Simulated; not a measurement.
# Charge state +3 of V_N in AlN (F-43m)

Wanted: the geometry of V_N at charge +3 in AlN (F-43m), and the states that it brings. We take a cell of 64 host atoms with 1 N taken out.

Main program and level: unnamed code; plane-wave PAW DFT, r2SCAN; relaxation and single points of a defect supercell at fixed charge in a uniform background.

### Step 1. The starting structure

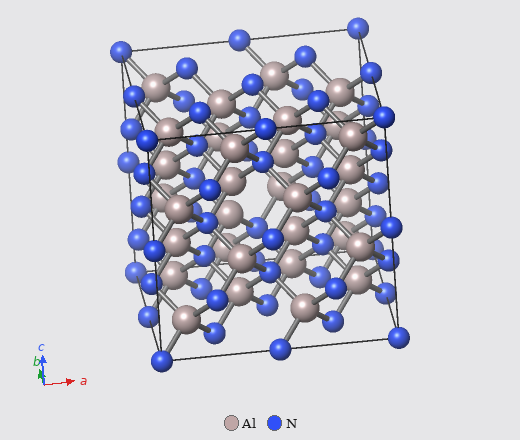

Start, viewed slightly off an axis; aluminium light grey, nitrogen blue. Bonds to atoms that aren't drawn are left out. Some periodic images of atoms are drawn too.

The cell holds 63 atoms: 32 Al and 31 N. Cell: a = 8.739 Å, b = 8.739 Å, c = 8.739 Å, α = 90.0°, β = 90.0°, γ = 90.0°. It derives from AlN (space group F-43m). Nearest the centre at fractional (0.375, 0.375, 0.375): Al11 at 1.89 Å, Al18 at 1.89 Å, Al56 at 1.89 Å, Al33 at 1.89 Å, N30 at 3.09 Å, N22 at 3.09 Å, N5 at 3.09 Å, N6 at 3.09 Å. The cell carries charge +3.

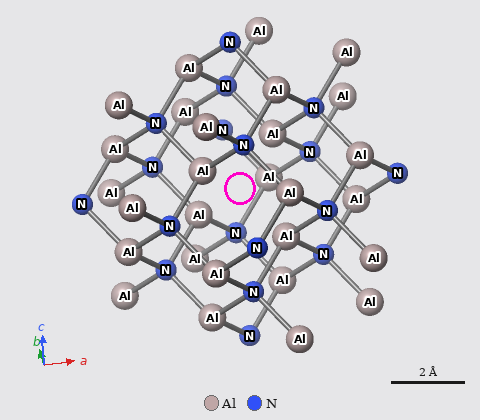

The atoms within 5 Å of the centre. A ring marks the centre wherever it is empty.

Structure file:

```xyz
63
Lattice="8.7389 0.0000 0.0000 0.0000 0.0000 -8.7389 0.0000 8.7389 0.0000" Properties=species:S:1:pos:R:3 pbc="T T T"
Al    0.0000    0.0000    0.0000
Al    0.0000    2.1847   -2.1847
Al    2.1847    2.1847    0.0000
Al    2.1847    0.0000   -2.1847
N     1.0924    3.2771   -1.0924
N     1.0924    1.0924   -3.2771
N     3.2771    1.0924   -1.0924
Al    0.0000    4.3695    0.0000
Al    0.0000    6.5542   -2.1847
Al    2.1847    6.5542    0.0000
Al    2.1847    4.3695   -2.1847
N     1.0924    7.6466   -1.0924
N     1.0924    5.4618   -3.2771
N     3.2771    5.4618   -1.0924
N     3.2771    7.6466   -3.2771
Al    0.0000    0.0000   -4.3695
Al    0.0000    2.1847   -6.5542
Al    2.1847    2.1847   -4.3695
Al    2.1847    0.0000   -6.5542
N     1.0924    3.2771   -5.4618
N     1.0924    1.0924   -7.6466
N     3.2771    1.0924   -5.4618
N     3.2771    3.2771   -7.6466
Al    0.0000    4.3695   -4.3695
Al    0.0000    6.5542   -6.5542
Al    2.1847    6.5542   -4.3695
Al    2.1847    4.3695   -6.5542
N     1.0924    7.6466   -5.4618
N     1.0924    5.4618   -7.6466
N     3.2771    5.4618   -5.4618
N     3.2771    7.6466   -7.6466
Al    4.3695    0.0000    0.0000
Al    4.3695    2.1847   -2.1847
Al    6.5542    2.1847    0.0000
Al    6.5542    0.0000   -2.1847
N     5.4618    3.2771   -1.0924
N     5.4618    1.0924   -3.2771
N     7.6466    1.0924   -1.0924
N     7.6466    3.2771   -3.2771
Al    4.3695    4.3695    0.0000
Al    4.3695    6.5542   -2.1847
Al    6.5542    6.5542    0.0000
Al    6.5542    4.3695   -2.1847
N     5.4618    7.6466   -1.0924
N     5.4618    5.4618   -3.2771
N     7.6466    5.4618   -1.0924
N     7.6466    7.6466   -3.2771
Al    4.3695    0.0000   -4.3695
Al    4.3695    2.1847   -6.5542
Al    6.5542    2.1847   -4.3695
Al    6.5542    0.0000   -6.5542
N     5.4618    3.2771   -5.4618
N     5.4618    1.0924   -7.6466
N     7.6466    1.0924   -5.4618
N     7.6466    3.2771   -7.6466
Al    4.3695    4.3695   -4.3695
Al    4.3695    6.5542   -6.5542
Al    6.5542    6.5542   -4.3695
Al    6.5542    4.3695   -6.5542
N     5.4618    7.6466   -5.4618
N     5.4618    5.4618   -7.6466
N     7.6466    5.4618   -5.4618
N     7.6466    7.6466   -7.6466
```

Screening for the image-charge correction: ε∞ = 4.64, ε0 = 8.51, computed on the host (DFPT, PBEsol, on the r2SCAN cell), and a cell off the functional's own equilibrium shifts the ionic part.

The cell's shortest repeat is 8.7 Å.

### Step 2. Relaxing the atoms, r2SCAN

Random displacements of about 0.05 Å break the site symmetry at the start, so that the relaxation can reach a distorted minimum if there is one. Forces are taken at one point at (¼, ¼, ¼). The cell holds 3 electrons fewer than the neutral one, with a uniform background that keeps it neutral on the whole.

A first try with fixed occupations did not converge (80 cycles in all, 40 s). This run has a Fermi–Dirac width of 0.01 eV.

Contents of qp3.relax_smeared/input.yaml:

```yaml
crystal:
  lattice:
    - [8.73891982, 0.0, 0.0]
    - [0.0, 0.0, -8.73891982]
    - [0.0, 8.73891982, 0.0]
  atoms:
    - { symbol: Al, position: [0.0, 0.0, 0.0] }
    - { symbol: Al, position: [0.0, 0.25, 0.25] }
    - { symbol: Al, position: [0.25, 0.0, 0.25] }
    - { symbol: Al, position: [0.25, 0.25, 0.0] }
    - { symbol: "N", position: [0.125, 0.125, 0.375] }
    - { symbol: "N", position: [0.125, 0.375, 0.125] }
    - { symbol: "N", position: [0.375, 0.125, 0.125] }
    - { symbol: Al, position: [0.0, 0.0, 0.5] }
    - { symbol: Al, position: [0.0, 0.25, 0.75] }
    - { symbol: Al, position: [0.25, 0.0, 0.75] }
    - { symbol: Al, position: [0.25, 0.25, 0.5] }
    - { symbol: "N", position: [0.125, 0.125, 0.875] }
    - { symbol: "N", position: [0.125, 0.375, 0.625] }
    - { symbol: "N", position: [0.375, 0.125, 0.625] }
    - { symbol: "N", position: [0.375, 0.375, 0.875] }
    - { symbol: Al, position: [0.0, 0.5, 0.0] }
    - { symbol: Al, position: [0.0, 0.75, 0.25] }
    - { symbol: Al, position: [0.25, 0.5, 0.25] }
    - { symbol: Al, position: [0.25, 0.75, 0.0] }
    - { symbol: "N", position: [0.125, 0.625, 0.375] }
    - { symbol: "N", position: [0.125, 0.875, 0.125] }
    - { symbol: "N", position: [0.375, 0.625, 0.125] }
    - { symbol: "N", position: [0.375, 0.875, 0.375] }
    - { symbol: Al, position: [0.0, 0.5, 0.5] }
    - { symbol: Al, position: [0.0, 0.75, 0.75] }
    - { symbol: Al, position: [0.25, 0.5, 0.75] }
    - { symbol: Al, position: [0.25, 0.75, 0.5] }
    - { symbol: "N", position: [0.125, 0.625, 0.875] }
    - { symbol: "N", position: [0.125, 0.875, 0.625] }
    - { symbol: "N", position: [0.375, 0.625, 0.625] }
    - { symbol: "N", position: [0.375, 0.875, 0.875] }
    - { symbol: Al, position: [0.5, 0.0, 0.0] }
    - { symbol: Al, position: [0.5, 0.25, 0.25] }
    - { symbol: Al, position: [0.75, 0.0, 0.25] }
    - { symbol: Al, position: [0.75, 0.25, 0.0] }
    - { symbol: "N", position: [0.625, 0.125, 0.375] }
    - { symbol: "N", position: [0.625, 0.375, 0.125] }
    - { symbol: "N", position: [0.875, 0.125, 0.125] }
    - { symbol: "N", position: [0.875, 0.375, 0.375] }
    - { symbol: Al, position: [0.5, 0.0, 0.5] }
    - { symbol: Al, position: [0.5, 0.25, 0.75] }
    - { symbol: Al, position: [0.75, 0.0, 0.75] }
    - { symbol: Al, position: [0.75, 0.25, 0.5] }
    - { symbol: "N", position: [0.625, 0.125, 0.875] }
    - { symbol: "N", position: [0.625, 0.375, 0.625] }
    - { symbol: "N", position: [0.875, 0.125, 0.625] }
    - { symbol: "N", position: [0.875, 0.375, 0.875] }
    - { symbol: Al, position: [0.5, 0.5, 0.0] }
    - { symbol: Al, position: [0.5, 0.75, 0.25] }
    - { symbol: Al, position: [0.75, 0.5, 0.25] }
    - { symbol: Al, position: [0.75, 0.75, 0.0] }
    - { symbol: "N", position: [0.625, 0.625, 0.375] }
    - { symbol: "N", position: [0.625, 0.875, 0.125] }
    - { symbol: "N", position: [0.875, 0.625, 0.125] }
    - { symbol: "N", position: [0.875, 0.875, 0.375] }
    - { symbol: Al, position: [0.5, 0.5, 0.5] }
    - { symbol: Al, position: [0.5, 0.75, 0.75] }
    - { symbol: Al, position: [0.75, 0.5, 0.75] }
    - { symbol: Al, position: [0.75, 0.75, 0.5] }
    - { symbol: "N", position: [0.625, 0.625, 0.875] }
    - { symbol: "N", position: [0.625, 0.875, 0.625] }
    - { symbol: "N", position: [0.875, 0.625, 0.625] }
    - { symbol: "N", position: [0.875, 0.875, 0.875] }
  host:
    repeats: [2, 2, 2]
    atoms:
      - { symbol: Al, position: [0.0, 0.0, 0.0] }
      - { symbol: Al, position: [0.0, 0.5, 0.5] }
      # ... 6 more atoms of the perfect host
total_charge: 3
basis:
  ecutwfc: 500
  xc_grid: 2
hamiltonian:
  xc: r2scan
  pseudopotentials: { kind: paw, paw: { folder: soft_1 } }
kpoints:
  mp_grid: { grid: [1, 1, 1], shift: [0.25, 0.25, 0.25] }
scf:
  occupations: { method: fermi_dirac, width: 0.01 }
  max_iter: 80
output:
  forces: true
  charged_corrections:
    epsilon: 4.64
    static_epsilon: 8.51
    defect_position: [0.375, 0.375, 0.375]
relax:
  f_tol: 0.02
  max_steps: 80
  random_displacement: { amplitude: 0.05, seed: 5786 }
checkpoint:
  write: "../qp3.relax_smeared.run"
  compress: false
  write_wavefunctions: true
  write_every: 100000
```

Started as:

```sh
> dft run input.yaml --threads 4 --pin off --max-ram 7536MiB --backend cpu --events-out ev --progress --plain --runs-dir out
```

Numbers of over 12 decimals in the logs are rounded to 6 here.

Log:

```text
[... repeated set-up lines and file paths are left out, and long positions are rounded to six places ...]
Engine: dft, aarch64-unknown-linux-gnu
Pseudopotentials: kind: paw
Pseudopotential: Al, paw, valence charge 3, recommended cutoff 500 eV (meta_gga), soft_1/Al.paw
Pseudopotential: N, paw, valence charge 5, recommended cutoff 500 eV (meta_gga), soft_1/N.paw
Functional definition: r2SCAN
  parameter k0 = 0.174
  parameter k1 = 0.065
  parameter a1 = 4.9479
  exchange = r2scan_x(k0 = k0, k1 = k1, a1 = a1)
  correlation = r2scan_c
Crystal: 63 atoms, lattice volume = 667.380 Å³
Basis set: ecut = 500 eV, 16879 PW (Γ), exchange–correlation on 128×128×128 points (8 copies of the dense FFT grid, shifted against one another)
Bands: 187, of which v1, the nominal top of the filled ones, is band 124 counted from 1 (123 counted from 0)
Symmetry: 1 space group operations
k-points: 1
Non-local potential: Al, projectors of the file, l = 0: 2, l = 1: 2, l = 2: 1
Non-local potential: N, projectors of the file, l = 0: 2, l = 1: 2, l = 2: 1
PAW form: soft (Blöchl's): semilocal exchange-correlation on the pseudo side does not see the compensation charge
PAW frozen core: Al, regenerated for the run's functional (the file was generated under x = pbe(κ = 0.804, μ = 0.219515), c = pbe(β = 0.066725))
PAW frozen core: N, regenerated for the run's functional (the file was generated under x = pbe(κ = 0.804, μ = 0.219515), c = pbe(β = 0.066725))
PAW one-centre angular grid: Al, 302 points (default); XC on 160 Gauss nodes
PAW one-centre angular grid: N, 302 points (default); XC on 160 Gauss nodes
Initial density: superposition of atomic densities (chi_scale 0.1, normalization cell, long waves kept (reshape's long-wave potential 0.21 eV rms))
Initial wavefunctions: pseudopotential atomic-orbital guess
Functional: x = r2scan, c = r2scan; τ floored in thin density (d = 2e-4 eV/Å³)
SCF iter   1: F=—  HF=-29384.803173 eV  |F-HF|=—  |Δ(HF+E_count)|=         —  Δρ=1.47e-1  dr2=1.94e2  dr2_τ=1.86e1  ethr=3.10e-3  ⟨swp⟩=6.0  Hψ=811  notcnv=0  defer=25
preconditioner: auto → Resta (q_TF=auto, 2.313 Å⁻¹)  ε∞=3.2  [insulator: Δε(μ)=2.387 eV  Ē_g=15.101 eV  σ=0.010 eV  W_gap=1.00  n_scr=146 (ndim 8)  ℏωp=22.6 eV  f_vac=0.000  D(μ)=0.00/eV (n_scr^D=0)  ε∞_Penn≈3.2]
SCF iter   2: F=—  HF=-29337.658920 eV  |F-HF|=—  |Δ(HF+E_count)|=    4.71e1  Δρ=4.98e-2  dr2=1.35e1  dr2_τ=4.80e0  ethr=3.10e-3  ⟨swp⟩=3.0  Hψ=392  notcnv=0  defer=56
SCF iter   3: F=—  HF=-29340.236219 eV  |F-HF|=—  |Δ(HF+E_count)|=    2.58e0  Δρ=3.11e-2  dr2=5.34e0  dr2_τ=3.79e-1  ethr=3.10e-3  ⟨swp⟩=3.0  Hψ=316  notcnv=0  defer=56
SCF iter   4: F=—  HF=-29340.828209 eV  |F-HF|=—  |Δ(HF+E_count)|=   5.92e-1  Δρ=2.27e-2  dr2=4.81e0  dr2_τ=4.26e-1  ethr=2.15e-3  ⟨swp⟩=2.0  Hψ=235  notcnv=0  defer=56
SCF iter   5: F=—  HF=-29340.533201 eV  |F-HF|=—  |Δ(HF+E_count)|=   2.95e-1  Δρ=1.06e-2  dr2=2.50e0  dr2_τ=2.00e-2  ethr=1.94e-3  ⟨swp⟩=2.0  Hψ=221  notcnv=0  defer=56
SCF iter   6: F=—  HF=-29340.433593 eV  |F-HF|=—  |Δ(HF+E_count)|=   9.96e-2  Δρ=6.38e-3  dr2=4.82e-1  dr2_τ=2.25e-2  ethr=1.01e-3  ⟨swp⟩=2.0  Hψ=136  notcnv=0  defer=56
SCF iter   7: F=—  HF=-29340.388920 eV  |F-HF|=—  |Δ(HF+E_count)|=   4.47e-2  Δρ=3.64e-3  dr2=1.69e-1  dr2_τ=5.82e-3  ethr=1.94e-4  ⟨swp⟩=3.0  Hψ=205  notcnv=0  defer=56
SCF iter   8: F=—  HF=-29340.380984 eV  |F-HF|=—  |Δ(HF+E_count)|=   7.94e-3  Δρ=1.34e-3  dr2=1.70e-2  dr2_τ=1.48e-3  ethr=6.82e-5  ⟨swp⟩=1.0  Hψ=216  notcnv=0  defer=56
SCF iter   9: F=—  HF=-29340.380357 eV  |F-HF|=—  |Δ(HF+E_count)|=   6.27e-4  Δρ=1.15e-3  dr2=1.63e-2  dr2_τ=8.51e-4  ethr=6.85e-6  ⟨swp⟩=2.0  Hψ=233  notcnv=0  defer=56
SCF iter  10: F=—  HF=-29340.379616 eV  |F-HF|=—  |Δ(HF+E_count)|=   7.41e-4  Δρ=5.28e-4  dr2=3.00e-3  dr2_τ=1.79e-4  ethr=6.56e-6  ⟨swp⟩=1.0  Hψ=131  notcnv=0  defer=56
SCF iter  11: F=—  HF=-29340.379867 eV  |F-HF|=—  |Δ(HF+E_count)|=   2.51e-4  Δρ=1.74e-4  dr2=2.51e-4  dr2_τ=2.01e-5  ethr=1.21e-6  ⟨swp⟩=1.0  Hψ=131  notcnv=0  defer=56
SCF iter  12: F=—  HF=-29340.379870 eV  |F-HF|=—  |Δ(HF+E_count)|=   3.14e-6  Δρ=1.59e-4  dr2=2.66e-4  dr2_τ=1.64e-5  ethr=1.01e-7  ⟨swp⟩=2.0  Hψ=187  notcnv=0  defer=56
SCF iter  13: F=—  HF=-29340.379858 eV  |F-HF|=—  |Δ(HF+E_count)|=   1.21e-5  Δρ=5.45e-5  dr2=2.86e-5  dr2_τ=1.46e-6  ethr=1.01e-7  ⟨swp⟩=1.0  Hψ=131  notcnv=0  defer=56
SCF iter  14: F=-29340.379855 eV  HF=-29340.379859 eV  |F-HF|=3.56e-6  |Δ(HF+E_count)|=   1.13e-6  Δρ=2.43e-5  dr2=5.86e-6  dr2_τ=3.78e-7  ethr=4.03e-9  ⟨swp⟩=3.0  Hψ=438  notcnv=0
SCF 1 converged in 14 iterations: F = -29340.379855 eV  dr2 = 5.86e-6
  greatest PAW one-centre occupation: 0.802 electrons in one spin orbital (limit 2), on the N atom at site 21 (counted from 0), in its partial waves of l = 0
relax step   1: F+E_penalty+E_count = -29340.37985512 eV  Δ(F+E_penalty+E_count) = +0.000e0 eV  max|allowed force component| = 1.842e0 eV/Å  Δτ_max = 0.0000 Å  (14 SCF iters, dr2 threshold 1.00e-5 eV, accepted)
[... the SCF cycles and remarks between the steps are left out from here to the last step ...]
relax step   2: F+E_penalty+E_count = -29342.48664366 eV  Δ(F+E_penalty+E_count) = -2.107e0 eV  max|allowed force component| = 1.902e0 eV/Å  Δτ_max = 0.1440 Å  (7 SCF iters, dr2 threshold 1.00e-4 eV, accepted)
relax step   3: F+E_penalty+E_count = -29344.55634471 eV  Δ(F+E_penalty+E_count) = -2.070e0 eV  max|allowed force component| = 6.640e-1 eV/Å  Δτ_max = 0.1953 Å  (6 SCF iters, dr2 threshold 1.00e-4 eV, accepted)
relax step   4: F+E_penalty+E_count = -29344.86029607 eV  Δ(F+E_penalty+E_count) = -3.040e-1 eV  max|allowed force component| = 3.423e-1 eV/Å  Δτ_max = 0.1142 Å  (5 SCF iters, dr2 threshold 5.37e-5 eV, accepted)
relax step   5: F+E_penalty+E_count = -29344.91896117 eV  Δ(F+E_penalty+E_count) = -5.867e-2 eV  max|allowed force component| = 1.059e-1 eV/Å  Δτ_max = 0.0216 Å  (5 SCF iters, dr2 threshold 1.43e-5 eV, accepted)
relax step   6: F+E_penalty+E_count = -29344.92275843 eV  Δ(F+E_penalty+E_count) = -3.797e-3 eV  max|allowed force component| = 1.708e-2 eV/Å  Δτ_max = 0.0069 Å  (5 SCF iters, dr2 threshold 1.07e-6 eV, accepted)
iter 1 solved again at ethr=2.42e-10 eV; its pass at ethr=3.10e-3 eV (dr2=6.00e-7 eV) is discarded
SCF iter   1: F=—  HF=-29344.922759 eV  |F-HF|=—  |Δ(HF+E_count)|=         —  Δρ=9.44e-6  dr2=5.99e-7  dr2_τ=9.57e-8  ethr=2.42e-10  ⟨swp⟩=1.0  Hψ=523  notcnv=0  defer=56
SCF iter   2: F=-29344.922759 eV  HF=-29344.922759 eV  |F-HF|=1.87e-8  |Δ(HF+E_count)|=   9.38e-8  Δρ=2.38e-6  dr2=4.60e-8  dr2_τ=1.74e-8  ethr=4.03e-11  ⟨swp⟩=2.0  Hψ=517  notcnv=0
SCF 7 converged in 2 iterations: F = -29344.922759 eV  dr2 = 4.60e-8
relax step   7: F+E_penalty+E_count = -29344.92275873 eV  Δ(F+E_penalty+E_count) = -2.968e-7 eV  max|allowed force component| = 1.711e-2 eV/Å  Δτ_max = 0.0000 Å  (2 SCF iters, accepted)
NSCF: frozen V_eff on 1 k-points
the band table was solved once a step of the walk had ended and its energy, with any forces and stress, was formed, with the checks that follow a solve (989 applications of the Hamiltonian). They found nothing against the state; [...]
iter 1 solved again at ethr=1.86e-11 eV; its pass at ethr=3.10e-3 eV (dr2=4.62e-8 eV) is discarded
SCF iter   1: F=—  HF=-29344.922759 eV  |F-HF|=—  |Δ(HF+E_count)|=         —  Δρ=2.38e-6  dr2=4.60e-8  dr2_τ=1.75e-8  ethr=1.86e-11  ⟨swp⟩=1.0  Hψ=523  notcnv=0
SCF iter   2: F=-29344.922759 eV  HF=-29344.922759 eV  |F-HF|=8.67e-9  |Δ(HF+E_count)|=   1.61e-8  Δρ=1.50e-6  dr2=1.95e-8  dr2_τ=3.95e-10  ethr=1.85e-11  ⟨swp⟩=3.0  Hψ=391  notcnv=0
SCF 8 converged in 2 iterations: F = -29344.922759 eV  dr2 = 1.95e-8
NSCF: frozen V_eff on 1 k-points
the band table was solved once a step of the walk had ended and its energy, with any forces and stress, was formed, with the checks that follow a solve (743 applications of the Hamiltonian). They found nothing against the state; [...]
SCF converged after 2 iterations
Free energy (F): -29344.922759 eV
Harris-Foulkes:  -29344.922759 eV  (|F-HF|=8.67e-9)
Internal energy: -29344.922759 eV  (E = F + TS)
E sigma→0 (E₀):  -29344.922759 eV
Fermi energy:    7.622886 eV
--- Per-component energies (eV) ---
  E_band       = 316.625773
  E_kinetic    = 4874.695153
  E_local      = -6961.232929  (includes V_loc(G=0)·N_el)
  E_nonlocal   = 1359.993620
  E_hartree    = 2629.053296
  E_xc         = -2991.562329
  E_vxc        = -3645.394913  (∫ρ·V_xc dr)
  E_paw        = -19227.591709  (= ΣΔE_a)
  E_vpaw       = -763.930700  (= ΣTr[D̂ρ^β])
  E_aug_tail   = -0.000240  (compensation charges beyond the density's cutoff)
  E_vtau       = 194.388100  (kinetic-family band-sum trace: ∫τ·v_τ [+ j·A + Jᵃ·Aᵃ] dr)
  E_ewald      = -9025.437652
  E_core_change = -2.839968  (= ΣΔE_core)
  E_smearing   = -0.000000  (= −TS)
  E_closure    = 0.000000  (closes the sum)
  E_deformation_potential = 51.101149  (in the stress; not in F)
  Σ components = -29344.922759   (vs F -29344.922759, Δ=0.00e0)
--- Forces (eV/Å), atoms counted from 1 ---
  atom   1  Al     0.01143487     0.00033439    -0.00702503
  atom   2  Al     0.00254833    -0.00590765     0.00293491
  [... 2 atoms left out ...]
  atom   5  N      0.00040868     0.00709129     0.00079548
  atom   6  N     -0.00574657    -0.00017325    -0.00361063
  [... 4 atoms left out ...]
  atom  11  Al     0.01185830    -0.00892585    -0.00654076
  [... 1 atom left out ...]
  atom  13  N     -0.00396905    -0.00038065    -0.00738527
  atom  14  N     -0.01708887    -0.00609395     0.00348207
  [... 3 atoms left out ...]
  atom  18  Al     0.00143781     0.00276224     0.00222848
  [... 3 atoms left out ...]
  atom  22  N     -0.00113942    -0.00186276    -0.00463058
  [... 7 atoms left out ...]
  atom  30  N     -0.00279832    -0.00463416    -0.00195628
  [... 2 atoms left out ...]
  atom  33  Al    -0.00519705     0.01087909    -0.01438680
  [... 22 atoms left out ...]
  atom  56  Al     0.00384570     0.00319671     0.00580247
  [... 7 atoms left out ...]
  max |Σ_I F_I| component: 2.78e-3 eV/Å
--- Charged-cell corrections in eV (Makov–Payne, q = +3.000 e, ε = 8.510) ---
  F (periodic)     = -29344.922759  (uncorrected; the corrections below are reported, never added to it)
  E_corr1          = +2.472190  (monopole, q²α_M/2εL)
  F Makov-Payne    = -29342.450569  (F + E_corr1; no measured alignment; for a localised charge, not one spread in a band: unchecked)
  no potential alignment in this run, which stands beside a crystal: run the host's input off dft write-host-input, and read the two finished runs by dft place-levels (neither reads a slab, a wire or a sheet, whose cell leaves a vacuum)
--- Band table (eV) ---
  k-point 0: bands = ["-8.9257", "-8.4298", "-8.4291", "-8.3139", [... 179 left out ...] "17.9868", "18.1789", "18.1793", "18.2627"]
--- Relaxed structure (7 steps of the walk, 7 accepted, 0 SCFs on fresh bases) ---
  F+E_penalty+E_count = -29344.92275873 eV   max|allowed force component| = 1.711e-2 eV/Å
  atoms:
    - { symbol: Al, position: [-0.000454, -0.000206, -0.000449] }
    - { symbol: Al, position: [-0.001977, 0.250558, 0.250294] }
    [... 2 atoms left out ...]
    - { symbol: N, position: [0.124349, 0.124564, 0.373600] }
    - { symbol: N, position: [0.124412, 0.373813, 0.124273] }
    [... 4 atoms left out ...]
    - { symbol: Al, position: [0.223249, 0.223360, 0.526805] }
    [... 1 atom left out ...]
    - { symbol: N, position: [0.124376, 0.376248, 0.625430] }
    - { symbol: N, position: [0.376211, 0.124571, 0.625520] }
    [... 3 atoms left out ...]
    - { symbol: Al, position: [0.223329, 0.526906, 0.223194] }
    [... 3 atoms left out ...]
    - { symbol: N, position: [0.376129, 0.625695, 0.124321] }
    [... 7 atoms left out ...]
    - { symbol: N, position: [0.373823, 0.625584, 0.625365] }
    [... 2 atoms left out ...]
    - { symbol: Al, position: [0.526812, 0.223363, 0.223062] }
    [... 22 atoms left out ...]
    - { symbol: Al, position: [0.526867, 0.527023, 0.526805] }
    [... 7 atoms left out ...]
```

Elapsed: 59 s, on 4 threads of Arm Neoverse V2, shared host; peak memory 1.3 GiB.

(Part 1 of 2 ends here.)

[Logs are printed without paths, hosts, clocks, repeated set-up lines and the standing remarks that a program may print on its own settings, such as how far it seeks lower states.]

[Hosts, paths, dates, database ids (printed as entryN), source tags and the programs' standing remarks are cut or masked in the printed files.]

[A defect's name tells the site on which it was built; relaxed atoms can leave that site.]

[For some hosts the program warned that the k-mesh of the response run may be too coarse for force constants and the static dielectric constant; such warnings are not shown here.]
